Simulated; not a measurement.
# Eu2ZnGe3 (Fmmm): melt, quench and glass, part 3 of 3

Aim: pack the atoms of Eu2ZnGe3 (Fmmm) at random at 1.15 times the crystal's volume, melt them at 2760 K, quench, and relax to a glass.

DFT PBEsol, scalar-relativistic, plane waves, PAW. Earlier steps stand in the parts before.

## (12) Frames from the trajectory

Extended XYZ, with forces in eV/Å:

```xyz
18
Lattice="7.650 0.000 0.000 0.000 7.650 0.000 0.000 0.000 7.650" Properties=species:S:1:pos:R:3:forces:R:3 pbc="T T T" time_fs=69.0 T=3146 dE=-1.1556
Eu    5.236    7.666    7.711    0.280    3.220    0.535
Eu    6.326    5.233    5.760    0.761   -0.953    0.180
Eu    3.841    7.023    4.850   -0.062   -0.617   -0.567
Eu    7.085    3.091    2.771    0.488    0.493    0.383
Eu    1.399    5.837    2.966    2.646   -0.838    1.222
Eu   -0.099    0.859    5.464   -0.626   -1.945   -1.530
Ge    3.766    3.837    4.713   -0.630    0.434   -0.888
Ge    2.457   -0.018    7.211   -0.905    0.590    1.617
Ge   -0.248    2.090    0.218    0.243    0.580    0.441
Ge    2.125    1.198    3.213   -0.094    0.686   -0.037
Ge    4.058    5.577    0.517   -0.090   -2.117    0.073
Ge    5.097    1.082    3.072   -0.238    0.348   -0.216
Ge    3.313    3.840    1.895   -0.409   -1.944    1.139
Ge    0.067    7.246    1.124    1.373    2.167   -2.871
Ge    1.142    3.232    5.742    0.342    1.310   -0.473
Zn    6.481    6.146    2.678   -2.958   -0.485    1.270
Zn    4.957    2.503    6.324    0.323   -0.343   -0.235
Zn    1.812    5.427    6.602   -0.443   -0.584   -0.043
18
Lattice="7.650 0.000 0.000 0.000 7.650 0.000 0.000 0.000 7.650" Properties=species:S:1:pos:R:3:forces:R:3 pbc="T T T" time_fs=141.0 T=1968 dE=-2.8920
Eu    5.149    8.028    7.949   -1.619   -0.512    1.019
Eu    6.433    5.665    5.964    0.697   -1.348   -0.067
Eu    3.822    7.033    4.626   -0.564   -0.775    0.885
Eu    7.128    3.316    2.885    0.676    0.615    0.838
Eu    1.764    6.218    2.857    0.267   -2.263   -0.123
Eu   -0.222    0.853    5.197    0.849   -0.220    0.449
Ge    3.676    3.810    4.513   -0.267    0.010   -0.165
Ge    2.253   -0.275    7.282    1.326    1.089    0.469
Ge   -0.315    2.197    0.368    1.013    0.498   -1.482
Ge    2.119    1.243    2.899    0.148    0.529    0.256
Ge    4.207    5.282    0.551    0.154   -0.406   -0.137
Ge    5.256    1.234    3.345   -0.120    0.087   -0.630
Ge    2.767    3.353    1.954   -0.298    1.132    0.344
Ge    0.196    7.227    0.874   -1.262    0.888   -0.556
Ge    1.092    3.460    5.833   -1.997   -2.907   -1.973
Zn    5.856    6.028    2.452    0.362    0.755    0.666
Zn    5.398    2.651    6.286   -0.440    0.833   -0.869
Zn    1.694    5.233    6.740    1.075    1.996    1.078
18
Lattice="7.650 0.000 0.000 0.000 7.650 0.000 0.000 0.000 7.650" Properties=species:S:1:pos:R:3:forces:R:3 pbc="T T T" time_fs=210.0 T=1390 dE=-3.8150
Eu    4.934    8.120    7.892   -1.023    0.113    0.888
Eu    6.669    5.660    6.408   -1.900   -1.059    0.293
Eu    3.958    6.990    4.609   -0.035   -1.401    0.901
Eu    7.189    3.254    2.882   -0.290    0.374   -0.906
Eu    1.897    6.097    2.702   -0.767   -1.119    0.457
Eu   -0.361    0.814    5.246    0.500   -0.795    0.007
Ge    3.378    3.747    4.659    0.410    1.146   -0.838
Ge    2.301   -0.466    7.488   -0.385    0.313    0.087
Ge   -0.104    2.232    0.231   -0.198    0.926   -1.219
Ge    2.064    1.170    3.119    0.342    0.884   -0.348
Ge    4.139    5.250    0.808    0.000   -0.407   -0.709
Ge    5.178    1.317    3.240   -0.517    0.158   -0.356
Ge    2.343    3.409    2.103    0.681    0.005   -0.073
Ge   -0.093    7.532    1.080    0.936    0.294   -0.286
Ge    0.960    3.276    5.280   -0.214    0.247    0.955
Zn    5.920    6.069    2.348    0.192    0.367    0.779
Zn    5.134    2.555    5.885   -0.212    0.224   -0.220
Zn    1.443    5.040    6.712    2.478   -0.270    0.589
18
Lattice="7.650 0.000 0.000 0.000 7.650 0.000 0.000 0.000 7.650" Properties=species:S:1:pos:R:3:forces:R:3 pbc="T T T" time_fs=279.0 T=1677 dE=-4.2662
Eu    4.835    8.292    7.770    0.032   -0.159    1.611
Eu    6.661    5.507    6.313   -0.724   -1.134    1.027
Eu    4.097    7.058    4.636   -1.603   -1.420    1.852
Eu    7.092    3.235    2.795   -0.812    0.194   -0.747
Eu    1.932    6.102    2.706    0.024   -0.506    0.741
Eu   -0.286    0.738    5.497    0.340   -0.730   -1.289
Ge    3.528    3.834    4.430    0.126    1.891   -0.137
Ge    2.268   -0.406    7.433   -0.270    0.364    0.063
Ge   -0.165    2.363    0.037   -0.250    0.768    0.579
Ge    1.792    1.300    3.086    0.408   -1.626    0.309
Ge    3.911    5.162    0.387    0.888    0.230   -0.076
Ge    4.991    1.283    3.134    0.575    1.233   -0.919
Ge    2.303    3.435    2.385    0.338    0.707   -1.735
Ge    0.105    7.504    1.165   -1.039    0.998   -1.022
Ge    0.942    3.370    5.196   -0.536   -0.048    0.464
Zn    5.745    6.346    2.507    0.474    0.127   -0.472
Zn    4.986    2.630    5.707    0.782   -0.668    0.122
Zn    1.791    5.218    6.351    1.249   -0.219   -0.375
18
Lattice="7.650 0.000 0.000 0.000 7.650 0.000 0.000 0.000 7.650" Properties=species:S:1:pos:R:3:forces:R:3 pbc="T T T" time_fs=351.0 T=700 dE=-5.0767
Eu    4.961    8.381    7.715   -0.958   -0.586    1.599
Eu    6.576    5.314    6.384   -0.365   -0.265    0.834
Eu    4.089    7.026    4.710   -0.488    1.988    0.771
Eu    6.958    3.440    2.690   -0.400    0.554    0.554
Eu    1.728    6.055    2.855   -0.435    0.261   -0.463
Eu   -0.213    0.657    5.396   -0.176   -0.010    0.278
Ge    3.655    4.416    4.460    0.022   -1.656   -0.087
Ge    2.307   -0.230    7.511   -0.415    0.109    0.008
Ge   -0.338    2.645    0.133    0.351   -0.483   -1.709
Ge    1.487    1.217    3.047    0.577    0.077   -0.031
Ge    4.016    5.002    0.256    0.072    0.791    0.262
Ge    5.015    1.479    2.939   -0.482   -0.644    0.394
Ge    2.177    3.470    2.450    0.833   -0.873   -0.354
Ge   -0.097    7.732    1.094    0.678    0.085   -0.544
Ge    0.693    3.450    5.233    0.595    0.021    0.213
Zn    5.639    6.311    2.472    0.455    0.502   -0.389
Zn    4.749    2.385    5.491    0.007    0.325   -1.034
Zn    1.868    5.141    6.626    0.130   -0.196   -0.303
18
Lattice="7.650 0.000 0.000 0.000 7.650 0.000 0.000 0.000 7.650" Properties=species:S:1:pos:R:3:forces:R:3 pbc="T T T" time_fs=420.0 T=493 dE=-6.0404
Eu    4.951    8.325    7.745   -0.812   -0.037    0.616
Eu    6.549    5.294    6.494   -0.693   -0.102    0.579
Eu    4.061    7.195    4.720   -0.928    0.046    0.618
Eu    6.883    3.379    2.623    0.259    0.294    0.175
Eu    1.588    6.050    2.801    0.060   -0.497    0.072
Eu   -0.185    0.570    5.347   -0.008    0.228    0.199
Ge    3.502    4.349    4.409   -0.156    0.796    0.214
Ge    2.220   -0.303    7.715    0.465    0.266   -0.795
Ge   -0.316    2.672   -0.028    0.213   -0.724   -1.429
Ge    1.484    1.214    2.996    0.294   -0.347    0.160
Ge    3.950    5.181    0.432    0.084    0.530    0.294
Ge    4.710    1.607    2.895   -0.642   -0.267   -0.226
Ge    2.343    3.381    2.380    0.028    0.155   -0.672
Ge   -0.076    7.659    0.897   -0.125    0.364   -0.106
Ge    0.690    3.483    5.167    0.222   -0.232    0.321
Zn    5.539    6.416    2.427    0.614    0.205   -0.240
Zn    4.673    2.503    5.219    0.642   -0.634    0.629
Zn    1.849    5.144    6.556    0.482   -0.042   -0.411
```

## (13) Relaxing the quenched cell, volume free

The input, input.yaml:

```yaml
crystal:
  lattice:
    - [7.6500414041, 0.0, 0.0]
    - [0.0, 7.6500414041, 0.0]
    - [0.0, 0.0, 7.6500414041]
  atoms:
    - { symbol: Eu, position: [0.6471827392, 0.0882472848, 0.0124168912], spin: 7.375 }
    - { symbol: Eu, position: [0.8560917953, 0.6920486939, 0.8488563253], spin: 7.375 }
    - { symbol: Eu, position: [0.5307986223, 0.9404813833, 0.6170343328], spin: 7.375 }
    - { symbol: Eu, position: [0.8997770871, 0.441673395, 0.3428590271], spin: 7.375 }
    - { symbol: Eu, position: [0.2076363384, 0.7908321762, 0.3661743523], spin: 7.375 }
    - { symbol: Eu, position: [0.9757557779, 0.0744503926, 0.6989926606], spin: 7.375 }
    - { symbol: Ge, position: [0.4577194221, 0.5684946994, 0.5763897473] }
    - { symbol: Ge, position: [0.2901824506, 0.9603396714, 0.0085341042] }
    - { symbol: Ge, position: [0.958675416, 0.3493086611, 0.9963674023] }
    - { symbol: Ge, position: [0.1939344482, 0.1587258513, 0.3916622322] }
    - { symbol: Ge, position: [0.5163428374, 0.6771896803, 0.0565277142] }
    - { symbol: Ge, position: [0.6156877894, 0.2100439552, 0.3784582968] }
    - { symbol: Ge, position: [0.306239589, 0.4420183269, 0.3111328675] }
    - { symbol: Ge, position: [0.9900107311, 0.0012334757, 0.1172489305] }
    - { symbol: Ge, position: [0.0901757861, 0.4552408149, 0.6753905355] }
    - { symbol: Zn, position: [0.7239885673, 0.8386420251, 0.3172471045] }
    - { symbol: Zn, position: [0.6108122499, 0.3271470925, 0.6822337431] }
    - { symbol: Zn, position: [0.2417096166, 0.6724595252, 0.8570034212] }
basis:
  ecutwfc: 420
kpoints:
  mp_grid: { grid: [1, 1, 1] }
hamiltonian:
  xc: pbesol
scf:
  occupations: { method: gaussian, width: 0.05 }
  lower_state_search: "off"
output:
  forces: true
  stress: true
  eigenvalues: true
  populations: true
magnetization:
  spin_polarized: true
relax:
  adjacent_minimum: "off"
  f_tol: 0.05
  max_steps: 45
  cell: { stress_tol: 0.3, fix: [shape] }
```

Run with:

```
dft run input.yaml --threads 8 --pin off --max-ram 14336MiB --backend cpu --events-out ev --progress --plain --runs-dir out
```

What it wrote:

```text
Warning: RAYON_NUM_THREADS=8 ignored (pool sized by the plan → 8); use --threads N
Eu: projections on atomic orbitals take those of the free atom [Kr 4d10] 4f7 5s2 5p6 5d0 6s2, of charge +0.00 (hamiltonian.pseudopotentials.projection_atoms); the dataset's partial waves leave at most 1.0e-3 of an orbital's norm unspanned inside its sphere
Engine: dft, aarch64-unknown-linux-gnu
Pseudopotentials: kind: paw
Pseudopotential: Eu, paw, valence charge 17, recommended cutoff 420 eV (normal), Eu.paw
Pseudopotential: Ge, paw, valence charge 14, recommended cutoff 420 eV (normal), Ge.paw
Pseudopotential: Zn, paw, valence charge 12, recommended cutoff 420 eV (normal), Zn.paw
Functional definition: PBEsol
  exchange = pbesol_x
  correlation = pbesol_c
Crystal: 18 atoms, lattice volume = 447.704 Å³
Basis set: ecut = 420 eV, 8733 PW (Γ), exchange–correlation on 108×108×108 points (8 copies of the dense FFT grid, shifted against one another)
Bands: 185, of which v1, the nominal top of the filled ones, is band 132 counted from 1 (131 counted from 0)
Symmetry: 1 space group operations
Space group: P1 (ITA 1), of the structure as read, at distance tolerance 7.7e-5 Å
Magnetic group: BNS 1.1 (UNI 1), of the structure as read, at distance tolerance 7.7e-5 Å
k-points: 1
Non-local potential: Eu, projectors of the file, l = 0: 3, l = 1: 2, l = 2: 2, l = 3: 3
Non-local potential: Ge, projectors of the file, l = 0: 2, l = 1: 2, l = 2: 3, l = 3: 1
Non-local potential: Zn, projectors of the file, l = 0: 2, l = 1: 2, l = 2: 3, l = 3: 1
PAW form: soft (Blöchl's): semilocal exchange-correlation on the pseudo side does not see the compensation charge
PAW frozen core: Eu, regenerated for the run's functional, and the local potential with it (the file was generated under x = pbe(κ = 0.804, μ = 0.2195149727645171), c = pbe(β = 0.06672455060314922))
PAW frozen core: Ge, regenerated for the run's functional, and the local potential with it (the file was generated under x = pbe(κ = 0.804, μ = 0.2195149727645171), c = pbe(β = 0.06672455060314922))
PAW frozen core: Zn, regenerated for the run's functional, and the local potential with it (the file was generated under x = pbe(κ = 0.804, μ = 0.2195149727645171), c = pbe(β = 0.06672455060314922))
PAW one-centre angular grid: Eu, 590 points (default); XC on 64 Gauss nodes
PAW one-centre angular grid: Ge, 590 points (default); XC on 64 Gauss nodes
PAW one-centre angular grid: Zn, 590 points (default); XC on 64 Gauss nodes
Initial density: superposition of atomic densities (chi_scale 0.1, normalization cell)
Starting moments: Σ|m| = 44.25 μB on 6 of 18 sites
Initial wavefunctions: pseudopotential atomic-orbital guess
Functional: x = pbesol(κ = 0.804, μ = 0.12345679012345678), c = pbesol(β = 0.046)
SCF iter   1: F=—  HF=-100106.030069 eV  |F-HF|=—  |Δ(HF+E_count)|=         —  Δρ=2.25e-1 (↑2.25e-1 ↓1.70e-1)  dr2=3.46e1  dr2_m=1.57e2  M=45.626 μB ∫|m|=46.470 μB  β_m=1.00  ethr=3.10e-3  ⟨swp⟩=6.0  Hψ=1413  notcnv=0
preconditioner: auto → Resta (q_TF=auto, 2.498 Å⁻¹)  ε∞=4.3  [insulator: Δε(μ)=0.062 eV  Ē_g=15.237 eV  σ=0.050 eV  W_gap=0.62  n_scr=122 (ndim 8)  ℏωp=27.9 eV  f_vac=0.011  D(μ)=16.21/eV (n_scr^D=122)  ε∞_Penn≈4.3]
spin=Collinear: Resta preconditioning applied to the charge; magnetization (m = ρ↑ − ρ↓) channel mixes plain (no charge-response kernel on spin).
SCF iter   2: F=—  HF=-100068.303712 eV  |F-HF|=—  |Δ(HF+E_count)|=    3.77e1  Δρ=2.08e-2 (↑1.59e-2 ↓2.08e-2)  dr2=4.64e0  dr2_m=7.20e-1  M=43.612 μB ∫|m|=44.047 μB  β_m=0.30  ethr=3.10e-3  ⟨swp⟩=3.5  Hψ=928  notcnv=0  defer=52
SCF iter   3: F=—  HF=-100090.351978 eV  |F-HF|=—  |Δ(HF+E_count)|=    2.20e1  Δρ=3.07e-2 (↑3.07e-2 ↓1.08e-2)  dr2=4.79e0  dr2_m=1.38e0  M=44.000 μB ∫|m|=44.573 μB  β_m=1.00  ethr=1.76e-3  ⟨swp⟩=4.5  Hψ=721  notcnv=0  defer=51
SCF iter   4: F=—  HF=-100100.567863 eV  |F-HF|=—  |Δ(HF+E_count)|=    1.02e1  Δρ=4.15e-2 (↑4.15e-2 ↓5.40e-3)  dr2=8.53e0  dr2_m=1.88e0  M=42.069 μB ∫|m|=42.480 μB  β_m=0.30  ethr=1.76e-3  ⟨swp⟩=5.0  Hψ=948  notcnv=0  defer=50
[... 35 lines left out ...]
relax step  40: F+E_penalty+E_count = -100118.72395104 eV  Δ(F+E_penalty+E_count) = -1.570e-1 eV  max|allowed force component| = 3.463e-1 eV/Å  Δτ_max = 0.1970 Å  P = +0.155 GPa  Ω = 418.723 Å³  energy of the carried Pulay correction = +9.868e-3 eV  fix = [alpha, beta, gamma, b/a, c/a]  reactions: b/a +2.010, c/a -1.301 GPa; alpha +0.529, beta +0.331, gamma -2.511 GPa/rad  (14 SCF iters, dr2 threshold 1.80e-6 eV, accepted)
relax step  45: F+E_penalty+E_count = -100119.06985726 eV  Δ(F+E_penalty+E_count) = -3.412e-2 eV  max|allowed force component| = 1.723e-1 eV/Å  Δτ_max = 0.0604 Å  P = -0.112 GPa  Ω = 422.917 Å³  energy of the carried Pulay correction = +8.400e-3 eV  fix = [alpha, beta, gamma, b/a, c/a]  reactions: b/a +1.557, c/a -1.708 GPa; alpha +1.238, beta +0.085, gamma -2.329 GPa/rad  (19 SCF iters, accepted)
Step failed. What follows is not a result of the run: it is the report of the last solve that finished, which converged after 19 SCF iterations.
Magnetization: 42.0000 μB (153.0000 up, 111.0000 down)
Absolute magnetization: 42.4719 μB (∫|ρ↑−ρ↓|, with the PAW one-centre terms)
Spin contamination: 0.1058 ħ² per cell (⟨S²⟩ above its minimum at these occupations)
Per-site moments (μB) at R_I (Å): [(6.748883215172782, 1.216275431435035), (6.689730262058259, 1.219437046427512), (6.744586160122201, 1.2014643508436658), (6.663168725242251, 1.1323508607968469), (6.638020771213694, 1.1649765442214153), (6.756624230129801, 1.2132665684752553), (-0.03528840954185076, 1.045895320141247), (-0.01089871674857532, 1.0476102457509682), (-0.00434614628182898, 1.0603564606534963), (-0.007028547238155798, 1.0118461685240063), (-0.006185744541662054, 1.0055545468679115), (-0.012582551573776822, 1.0189575122068573), (0.00563398305313475, 1.0118461685240063), (-0.004147394084074518, 1.0371567532843209), (-0.0035756888205001097, 1.0189575122068573), (0.0026398503531710024, 1.0371567532843209), (0.00013500526558633214, 1.045895320141247), (-0.0015327755317713825, 1.0055545468679115)]
Free energy (F): -100119.069857 eV
Harris-Foulkes:  -100119.069857 eV  (|F-HF|=4.51e-10)
Internal energy: -100119.069857 eV  (E = F + TS)
E sigma→0 (E₀):  -100119.069857 eV
Fermi energy:    11.005759 eV
--- Per-component energies (eV) ---
  E_band       = -964.135463
  E_kinetic    = 3532.461091
  E_local      = -37823.837177  (includes V_loc(G=0)·N_el)
  E_nonlocal   = 8420.444855
  E_hartree    = 16081.751527
  E_xc         = -2154.861561
  E_vxc        = -1976.182739  (∫ρ·V_xc dr)
  E_paw        = -60864.354932  (= ΣΔE_a)
  E_vpaw       = -5280.523533  (= ΣTr[D̂ρ^β])
  E_aug_tail   = -0.000341  (compensation charges beyond the density's cutoff)
  E_ewald      = -27324.847797
  E_core_change = 14.174477  (= ΣΔE_core)
  E_smearing   = -0.000000  (= −TS)
  E_closure    = -0.000000  (closes the sum)
  Σ components = -100119.069857   (vs F -100119.069857, Δ=0.00e0)
--- Forces (eV/Å), atoms counted from 1 ---
  atom   1  Eu    -0.00588236    -0.02885466    -0.00389122
  atom   2  Eu    -0.03166393    -0.01329550     0.00944651
  atom   3  Eu    -0.04107718    -0.00897223     0.04874081
  atom   4  Eu    -0.07429866     0.00329182     0.00623772
  atom   5  Eu     0.02418513    -0.10819176    -0.01373181
  atom   6  Eu    -0.05313692     0.01432663    -0.07093897
  atom   7  Ge    -0.01062197     0.01277415     0.01951263
  atom   8  Ge     0.00650230     0.02407240     0.01617536
  atom   9  Ge     0.01931874     0.01555861    -0.00681728
  atom  10  Ge     0.00669383    -0.00479346    -0.00826076
  atom  11  Ge     0.00430156    -0.05315693     0.01242619
  atom  12  Ge    -0.13087249     0.06068573     0.06625051
  atom  13  Ge     0.05312830     0.04461236    -0.01337171
  atom  14  Ge     0.05743595     0.00243054     0.03907218
  atom  15  Ge     0.17234474     0.04578067    -0.11422192
  atom  16  Zn     0.03304164    -0.00410995     0.00743116
  atom  17  Zn    -0.03574464     0.01928747    -0.04982259
  atom  18  Zn     0.00633905    -0.02144530     0.05576336
  max |Σ_I F_I| component: 6.90e-6 eV/Å
--- Stress (GPa, compression-positive) ---
       -0.016838       2.329285      -0.085240
        2.329285       1.388974      -1.238056
       -0.085240      -1.238056      -1.876423
  P = ⅓ Tr σ = -0.1681 GPa (-1.681 kbar)
--- Band table (eV) ---
[... 2 lines left out ...]
End of that report.
Error: variable-cell relaxation did not converge after 45 steps: max|allowed force component| = 1.72e-1 eV/Å (threshold 5.0e-2), largest principal stress residual = 1.12e-1 GPa on the free part of the cell (threshold 3.0e-1). Raise `relax.max_steps` over both its present limit and 45, loosen the thresholds, or start from a cell closer to the target (`relax.cell.p_target` or `relax.cell.sigma_target`). Where this run's directory can be resumed (`checkpoint.write`), a resume goes on for up to `relax.max_steps` more
```

It took 3.7 min on 8 threads of Arm Neoverse V1, shared host; peak memory 0.93 GiB.

Relaxation path, one in 2:

```csv
step,energy from step 1 (eV/cell),largest force component (eV/Å),pressure (GPa),volume (Å³)
1,0.0000,1.4440,0.61,447.70
3,-1.5297,0.4112,0.17,443.30
5,-2.2497,0.4260,-0.07,438.96
7,-2.8997,0.3786,-0.17,434.62
9,-3.3544,0.3329,0.55,429.70
11,-3.6934,0.4296,-0.10,437.98
13,-3.8421,0.5286,0.11,438.88
15,-4.0988,0.1379,0.13,438.43
17,-4.1401,0.0861,-0.05,439.02
19,-4.1756,0.1037,0.01,434.80
21,-4.2008,0.0855,-0.01,430.70
23,-4.2148,0.0716,-0.02,428.21
25,-4.2387,0.1467,-0.07,425.82
27,-4.2792,0.1636,0.21,420.27
29x,-4.2759,0.3896,-0.14,421.22
31,-4.3244,0.0560,-0.06,420.24
33,-4.3411,0.0568,0.01,416.67
35,-4.3769,0.1680,0.34,411.65
37,-4.4757,0.3066,0.03,416.92
39,-4.7198,0.3756,0.10,417.60
41,-5.0276,0.2653,0.06,420.85
43,-5.1886,0.1447,0.03,422.04
45,-5.2228,0.1723,-0.11,422.92
```

Step 1 is the start. 2 steps were tried and not accepted (29, 44; marked x where the table lists them). It did not converge within 45 steps.

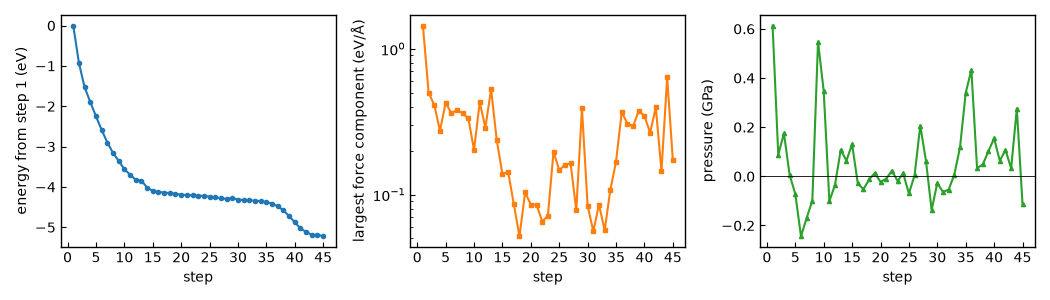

Energy, largest force and pressure along the relaxation.

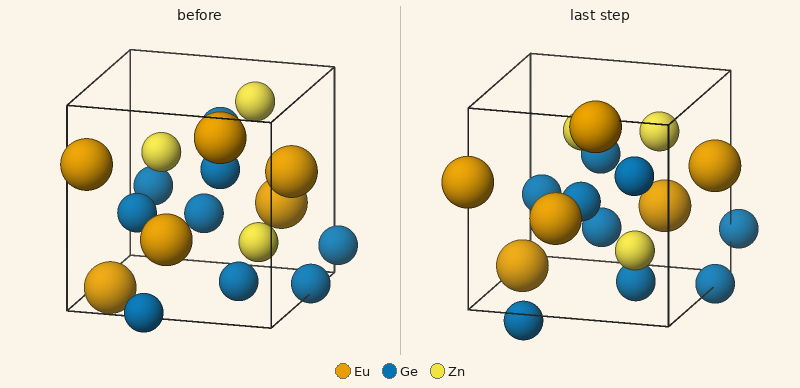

The structure before (left) and after (right), drawn at the same scale. Each atom of the cell is drawn once.

| input's cell | before | last step | change |
| --- | --- | --- | --- |
| a (Å) | 7.650 | 7.506 | -1.9 % |
| b (Å) | 7.650 | 7.506 | -1.9 % |
| c (Å) | 7.650 | 7.506 | -1.9 % |
| volume (Å³/atom) | 24.87 | 23.50 | -5.5 % |

The atom that moved most is Ge7, by 2.03 Å, apart from the change of the cell.

## (14) Summary of results

This closing draws on all 3 parts.

| quantity | value |
| --- | --- |
| liquid: length | 169 steps of 3 fs |
| liquid: temperature, first and last step | 2607 and 1956 K |
| liquid: temperature, second half | mean 2779 K, from 1655 to 3794 K |
| liquid: potential energy, second half | +225 meV/atom from this run's first step |
| quench: length | 140 steps of 3 fs |
| quench: temperature, first and last step | 2607 and 493 K |
| quench: temperature, second half | mean 1052 K, from 394 to 1865 K |
| quench: potential energy, second half | -257 meV/atom from this run's first step |

**Reading.** Liquid: Against a set 2760 K the second half averages 2779 K with a spread of 470 K (in equilibrium 18 atoms would scatter by about 531 K, over a far longer run). The bonding pattern changes, first at 120.0 fs: Ge7–Ge11 forms. No element travels much more than 1 Å, so the liquid hasn't yet diffused. Quench: The set-point goes from 2760 to 300 K in 420 fs, and the last tenth of the run averages 518 K. Such a rate, of order 10^16 K/s, is far beyond any furnace or quench, and the atoms lag the set-point. Bonds change: the first event comes at 87.0 fs (Ge9–Ge15 forms). The final relaxation didn't converge, so no glass was obtained. The runs last under a picosecond at the zone centre alone, so the structures keep a memory of the random packing. No Hubbard term acts on the 4f shell of Eu, so its valence, moment and levels hold for this functional alone. The electronic state reached may lie above the lowest one, which would shift these energies. Spin–orbit coupling is left out.
